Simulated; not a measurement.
# CH₅MoNOS₂: single points with varied inputs

How do the results and run time of CH₅MoNOS₂ respond when the settings are drawn wide?

Program: an electronic-structure code, Gaussian basis. Level of theory: the settings change from run to run. These are calculated values, not measurements.

### Step 1. The geometry

The geometry comes from an earlier relaxation with PBE0-D4 in a triple-zeta def2 set; it is a stationary point, not always the lowest conformer. Mo takes a core potential in def2 sets; no spin-orbit term is included.

SMILES `C[O][Mo]([NH2])(=[S])=[S]`, 11 atoms, charge 0, spin multiplicity 1.

Atoms are counted from 1 here; the program's logs count them from 0.

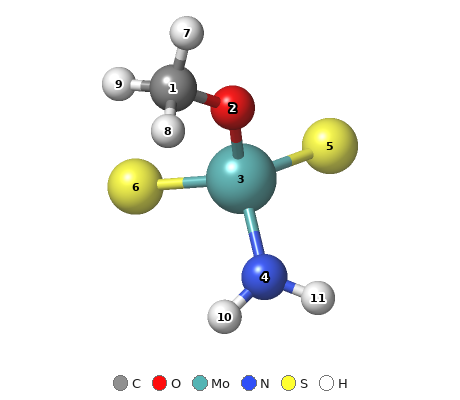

The structure; carbon grey, oxygen red, molybdenum teal, nitrogen blue, sulfur yellow, hydrogen white; atoms are numbered from 1 in the order of the file.

### Step 2. PBE0/def2-mTZVP

Contents of in.yaml:

```yaml
crystal:
  periodic: [false, false, false]
  atoms:
    - {symbol: C, position_ang: [-0.523410, -1.172795, 1.554478]}
    - {symbol: O, position_ang: [0.512298, -0.477001, 0.907772]}
    - {symbol: Mo, position_ang: [0.537789, 0.925312, -0.293731]}
    - {symbol: N, position_ang: [0.226656, 0.289593, -2.068880]}
    - {symbol: S, position_ang: [2.424323, 1.860884, -0.232585]}
    - {symbol: S, position_ang: [-1.023386, 2.250591, 0.195662]}
    - {symbol: H, position_ang: [-0.092744, -1.741314, 2.382212]}
    - {symbol: H, position_ang: [-1.006503, -1.867855, 0.860718]}
    - {symbol: H, position_ang: [-1.272750, -0.475576, 1.942114]}
    - {symbol: H, position_ang: [-0.682801, 0.275594, -2.505362]}
    - {symbol: H, position_ang: [0.965829, 0.075566, -2.721698]}
basis:
  gaussian: {orbitals: def2-mTZVP}
hamiltonian: {xc: {name: PBE0}}
```

On the command line:

```sh
> dft run in.yaml --threads 4 --pin off --events-out ev --progress --plain --max-ram 11315MiB
```

Output:

```text
Functional definition: PBE0
  name "PBE0"
  cite "Adamo & Barone, J. Chem. Phys. 110, 6158 (1999) doi:10.1063/1.478522"
  cite "Perdew, Burke & Ernzerhof, Phys. Rev. Lett. 77, 3865 (1996) doi:10.1103/PhysRevLett.77.3865"
  parent pbe
  parameter a = 0.25
  parameter kappa = 0.804
  parameter beta = 0.06672455060314922
  exchange = (1 - a)*pbe_x(kappa = kappa, mu = beta*pi^2/3) + a*exact_x
  correlation = pbe_c(beta = beta)
1530 factors; their error is unknown
mean field evaluation 1: about -28163.4163 eV, gradient 7.7e1 eV
mean field evaluation 2: about -28077.9118 eV, gradient 2.1e2 eV
mean field evaluation 4: about -28170.8299 eV, gradient 4.1e1 eV
mean field evaluation 8: about -28174.5299 eV, gradient 4.6e-1 eV
mean field evaluation 16: about -28174.7041 eV, gradient 2.9e-3 eV
mean field -28174.70410860 eV, -1035.4012784906 hartree, gradient 6.1e-5 eV, S^2 0.000000; 0 other end points of the search recorded, 0 dependent functions left out
reference -28174.70415509 eV, -1035.4012801992 hartree; 36, 36 occupied and 118, 118 virtual orbitals, 1530 factors
Total energy: -28174.70415509 eV, -1035.4012801992 hartree
```

It took 2.8 s on 4 threads of Arm Neoverse V1, shared host; peak memory 0.38 GiB.

### Step 3. RPA/def2-TZVPP

This run has multiplicity 3, atoms shaken by 0.08 Å, a point charge of 2.00 e beside it, the search for lower states set to off.

Contents of in.yaml:

```yaml
crystal:
  periodic: [false, false, false]
  atoms:
    - {symbol: C, position_ang: [-0.587403, -1.168885, 1.357225]}
    - {symbol: O, position_ang: [0.441710, -0.565781, 0.820497]}
    - {symbol: Mo, position_ang: [0.564997, 0.769705, -0.456379]}
    - {symbol: N, position_ang: [0.146584, 0.206533, -2.133130]}
    - {symbol: S, position_ang: [2.429210, 1.847167, -0.317110]}
    - {symbol: S, position_ang: [-1.174090, 2.438776, 0.131281]}
    - {symbol: H, position_ang: [-0.236127, -1.803823, 2.260542]}
    - {symbol: H, position_ang: [-1.076216, -1.892272, 0.965040]}
    - {symbol: H, position_ang: [-1.291811, -0.511570, 1.928656]}
    - {symbol: H, position_ang: [-0.803205, 0.252677, -2.424937]}
    - {symbol: H, position_ang: [0.960538, 0.113650, -2.887364]}
basis:
  gaussian: {orbitals: def2-TZVPP, point_charges: [{charge: 2.00, position_ang: [5.837, 0.950, 0.206]}]}
magnetization: {spin_polarized: true, initial_magnetization: 2}
hamiltonian: {xc: {name: HSE06}}
correlation: {method: rpa}
scf: {lower_state_search: off}
```

Same command.

Output (excerpt; [...] marks lines left out):

```text
Functional definition: HSE06
  name "HSE06"
  cite "Heyd, Scuseria & Ernzerhof, J. Chem. Phys. 118, 8207 (2003) doi:10.1063/1.1564060"
  cite "Krukau, Vydrov, Izmaylov & Scuseria, J. Chem. Phys. 125, 224106 (2006) doi:10.1063/1.2404663"
  cite "Heyd & Scuseria, J. Chem. Phys. 120, 7274 (2004) doi:10.1063/1.1668634"
  cite "Ernzerhof & Perdew, J. Chem. Phys. 109, 3313 (1998) doi:10.1063/1.476928"
  cite "Perdew, Burke & Ernzerhof, Phys. Rev. Lett. 77, 3865 (1996) doi:10.1103/PhysRevLett.77.3865"
  parent pbe
[...]
  # The whole range is PBE's own exchange, as in plane waves. The composition of these papers is wPBEh.
[...]
1842 factors; integrals over basis functions are off by at most 9.8e-4 eV
131 factors; integrals over basis functions are off by at most 5.2e-7 eV
[...]
mean field -28173.74810425 eV, -1035.3661459788 hartree, gradient 5.3e-6 eV, S^2 2.011113; 0 other end points of the search recorded, 0 dependent functions left out
13 core orbitals not correlated: weight in the atoms' cores, before any rotation towards them, 1.000 or more for the frozen orbitals, at most 0.000 for the correlated occupied ones
reference -28103.42137306 eV, -1032.7816862768 hartree; 24, 22 occupied and 266, 268 virtual orbitals, 1842 factors
Total energy: -28161.60508142 eV, -1034.9198981207 hartree
Checks for a lower state left out: stability, starts, cluster_reference, orbital_swaps, neighbouring_geometries, increment
```

Wall time 33 s (4 threads of Arm Neoverse V1, shared host); peak memory 1.3 GiB.

⟨S²⟩ 2.011.

### Step 4. PBEsol/x2c-TZVPPall

This run has D3(BJ) with three-body dispersion, high accuracy.

Contents of in.yaml:

```yaml
crystal:
  periodic: [false, false, false]
  atoms:
    - {symbol: C, position_ang: [-0.523410, -1.172795, 1.554478]}
    - {symbol: O, position_ang: [0.512298, -0.477001, 0.907772]}
    - {symbol: Mo, position_ang: [0.537789, 0.925312, -0.293731]}
    - {symbol: N, position_ang: [0.226656, 0.289593, -2.068880]}
    - {symbol: S, position_ang: [2.424323, 1.860884, -0.232585]}
    - {symbol: S, position_ang: [-1.023386, 2.250591, 0.195662]}
    - {symbol: H, position_ang: [-0.092744, -1.741314, 2.382212]}
    - {symbol: H, position_ang: [-1.006503, -1.867855, 0.860718]}
    - {symbol: H, position_ang: [-1.272750, -0.475576, 1.942114]}
    - {symbol: H, position_ang: [-0.682801, 0.275594, -2.505362]}
    - {symbol: H, position_ang: [0.965829, 0.075566, -2.721698]}
basis:
  gaussian: {orbitals: x2c-TZVPPall}
hamiltonian: {xc: {name: PBEsol}, dispersion: d3bjatm}
accuracy: high
output: {forces: true}
```

The command is unchanged.

Output (excerpt; [...] marks lines left out):

```text
Functional definition: PBEsol
  name "PBEsol"
  cite "Perdew et al., Phys. Rev. Lett. 100, 136406 (2008) doi:10.1103/PhysRevLett.100.136406"
  cite "Perdew, Burke & Ernzerhof, Phys. Rev. Lett. 77, 3865 (1996) doi:10.1103/PhysRevLett.77.3865"
  parent pbesol
[...]
5583 factors; integrals over basis functions are off by at most 7.5e-8 eV
[...]
mean field -136424.09872516 eV, -5013.4931565742 hartree, gradient 9.3e-8 eV, S^2 0.000000; 0 other end points of the search recorded, 0 dependent functions left out
[...]
reference -136424.09873140 eV, -5013.4931568035 hartree; 50, 50 occupied and 276, 276 virtual orbitals, 5583 factors
Total energy: -136424.27286543 eV, -5013.4995561112 hartree
Relativity: scalar
Atom 0 at    -0.523410    -1.172795     1.554478 Å, force     0.132477     0.076401    -0.092476 eV/Å
Atom 1 at     0.512298    -0.477001     0.907772 Å, force     0.126935    -0.095006     0.122765 eV/Å
Atom 2 at     0.537789     0.925312    -0.293731 Å, force    -0.027049    -0.202314    -0.082448 eV/Å
Atom 3 at     0.226656     0.289593    -2.068880 Å, force     0.042669     0.059086     0.268230 eV/Å
Atom 4 at     2.424323     1.860884    -0.232585 Å, force     0.382314     0.186890     0.013507 eV/Å
Atom 5 at    -1.023386     2.250591     0.195662 Å, force    -0.315032     0.257406     0.109139 eV/Å
Atom 6 at    -0.092744    -1.741314     2.382212 Å, force     0.126647    -0.180404     0.258316 eV/Å
Atom 7 at    -1.006503    -1.867855     0.860718 Å, force    -0.151399    -0.207096    -0.202343 eV/Å
Atom 8 at    -1.272750    -0.475576     1.942114 Å, force    -0.235818     0.223202     0.108596 eV/Å
Atom 9 at    -0.682801     0.275594    -2.505362 Å, force    -0.427464    -0.014570    -0.199848 eV/Å
Atom 10 at     0.965829     0.075566    -2.721698 Å, force     0.345720    -0.103596    -0.303438 eV/Å
Dipole moment:    -0.353341    -0.649817    -0.298497 e Å
```

It took 42 s on 4 threads of Arm Neoverse V1, shared host; peak memory 3.1 GiB.

Largest force 0.472 eV/Å, dipole 3.83 D.

### Step 5. LC-wPBE/def2-mTZVP

Set apart from the defaults: atoms shaken by 0.08 Å, a point charge of 2.00 e beside it.

Contents of in.yaml:

```yaml
crystal:
  periodic: [false, false, false]
  atoms:
    - {symbol: C, position_ang: [-0.420182, -1.008810, 1.490137]}
    - {symbol: O, position_ang: [0.450849, -0.423422, 0.947075]}
    - {symbol: Mo, position_ang: [0.476730, 0.990350, -0.143727]}
    - {symbol: N, position_ang: [0.311827, 0.291587, -2.111877]}
    - {symbol: S, position_ang: [2.425766, 1.829474, -0.042523]}
    - {symbol: S, position_ang: [-1.048186, 2.220156, 0.125369]}
    - {symbol: H, position_ang: [-0.123062, -1.695984, 2.437403]}
    - {symbol: H, position_ang: [-1.048375, -2.014351, 0.842558]}
    - {symbol: H, position_ang: [-1.541713, -0.516143, 1.959450]}
    - {symbol: H, position_ang: [-0.572258, 0.238991, -2.511136]}
    - {symbol: H, position_ang: [0.884460, 0.028839, -2.586329]}
basis:
  gaussian: {orbitals: def2-mTZVP, point_charges: [{charge: 2.00, position_ang: [5.517, -0.918, 0.701]}]}
hamiltonian: {xc: {name: LC-wPBE}}
```

Launched as before.

Output (excerpt; [...] marks lines left out):

```text
Functional definition: LC-wPBE
  name "LC-wPBE"
  cite "Vydrov & Scuseria, J. Chem. Phys. 125, 234109 (2006) doi:10.1063/1.2409292"
  cite "Heyd & Scuseria, J. Chem. Phys. 120, 7274 (2004) doi:10.1063/1.1668634"
  cite "Ernzerhof & Perdew, J. Chem. Phys. 109, 3313 (1998) doi:10.1063/1.476928"
  cite "Perdew, Burke & Ernzerhof, Phys. Rev. Lett. 77, 3865 (1996) doi:10.1103/PhysRevLett.77.3865"
  parent pbe
[...]
1441 factors; their error is unknown
533 factors; integrals over basis functions are off by at most 1.9e-5 eV
[...]
mean field -28173.33504881 eV, -1035.3509664714 hartree, gradient 7.8e-5 eV, S^2 0.000000; 0 other end points of the search recorded, 0 dependent functions left out
reference -28173.33504882 eV, -1035.3509664718 hartree; 36, 36 occupied and 118, 118 virtual orbitals, 1441 factors
Total energy: -28173.33504882 eV, -1035.3509664718 hartree
```

Wall time 2.9 s (4 threads of Arm Neoverse V1, shared host); peak memory 0.33 GiB.

### Step 6. wB97X-V/STO-3G

Options: charge -1, multiplicity 2, atoms shaken by 0.03 Å.

Contents of in.yaml:

```yaml
crystal:
  periodic: [false, false, false]
  atoms:
    - {symbol: C, position_ang: [-0.510398, -1.138110, 1.524733]}
    - {symbol: O, position_ang: [0.563395, -0.488499, 0.915940]}
    - {symbol: Mo, position_ang: [0.530374, 0.925412, -0.317153]}
    - {symbol: N, position_ang: [0.259884, 0.286874, -2.068400]}
    - {symbol: S, position_ang: [2.397926, 1.889709, -0.225669]}
    - {symbol: S, position_ang: [-1.027872, 2.289801, 0.216909]}
    - {symbol: H, position_ang: [-0.081711, -1.756157, 2.428383]}
    - {symbol: H, position_ang: [-0.958740, -1.883919, 0.891016]}
    - {symbol: H, position_ang: [-1.266017, -0.474467, 1.977321]}
    - {symbol: H, position_ang: [-0.679288, 0.255714, -2.523716]}
    - {symbol: H, position_ang: [0.943773, 0.079690, -2.655278]}
basis:
  gaussian: {orbitals: STO-3G}
total_charge: -1
magnetization: {spin_polarized: true, initial_magnetization: 1}
hamiltonian: {xc: {name: wB97X-V}}
output: {forces: true}
```

Same command.

Output (excerpt; [...] marks lines left out):

```text
Functional definition: wB97X-V
  name "wB97X-V"
  cite "Mardirossian & Head-Gordon, Phys. Chem. Chem. Phys. 16, 9904 (2014) doi:10.1039/C3CP54374A"
  cite "Becke, J. Chem. Phys. 107, 8554 (1997) doi:10.1063/1.475007"
  cite "Vydrov & Van Voorhis, J. Chem. Phys. 133, 244103 (2010) doi:10.1063/1.3521275"
[...]
      + integral(e_c_pw_opposite_spin*poly(b97_u_opposite, cos0, cos1)) + vv10(b, c)
819 factors; integrals over basis functions are off by at most 2.5e-4 eV
237 factors; integrals over basis functions are off by at most 1.2e-6 eV
[...]
mean field -133167.77350623 eV, -4893.8254119949 hartree, gradient 1.5e-5 eV, S^2 0.755035; 4 other end points of the search recorded, 0 dependent functions left out
[...]
reference -133167.77350490 eV, -4893.8254119463 hartree; 51, 50 occupied and 14, 15 virtual orbitals, 819 factors
Total energy: -133167.77350490 eV, -4893.8254119463 hartree
[...]
Atom 1 at     0.563395    -0.488499     0.915940 Å, force     1.401375     1.319636    -1.538367 eV/Å
Atom 2 at     0.530374     0.925412    -0.317153 Å, force    -0.353928     1.296525     1.877961 eV/Å
Atom 3 at     0.259884     0.286874    -2.068400 Å, force    -6.210587     1.553352     5.223810 eV/Å
Atom 4 at     2.397926     1.889709    -0.225669 Å, force    -0.986428    -0.279189    -0.083807 eV/Å
Atom 5 at    -1.027872     2.289801     0.216909 Å, force     1.404289    -1.137509    -0.508883 eV/Å
Atom 6 at    -0.081711    -1.756157     2.428383 Å, force    -0.804765     0.907280    -1.307275 eV/Å
Atom 7 at    -0.958740    -1.883919     0.891016 Å, force    -1.153564    -0.847130    -0.958540 eV/Å
Atom 8 at    -1.266017    -0.474467     1.977321 Å, force    -0.547340     0.178770    -0.198830 eV/Å
Atom 9 at    -0.679288     0.255714    -2.523716 Å, force     0.470079    -0.013254    -0.316508 eV/Å
Atom 10 at     0.943773     0.079690    -2.655278 Å, force     5.577803    -1.909048    -5.416867 eV/Å
Dipole moment:    -0.256855    -0.747402    -0.268417 e Å
```

Wall time 15 s (4 threads of Arm Neoverse V1, shared host); peak memory 0.52 GiB.

Largest force 8.263 eV/Å, ⟨S²⟩ 0.755.

(Part 1 of 2 ends here.)
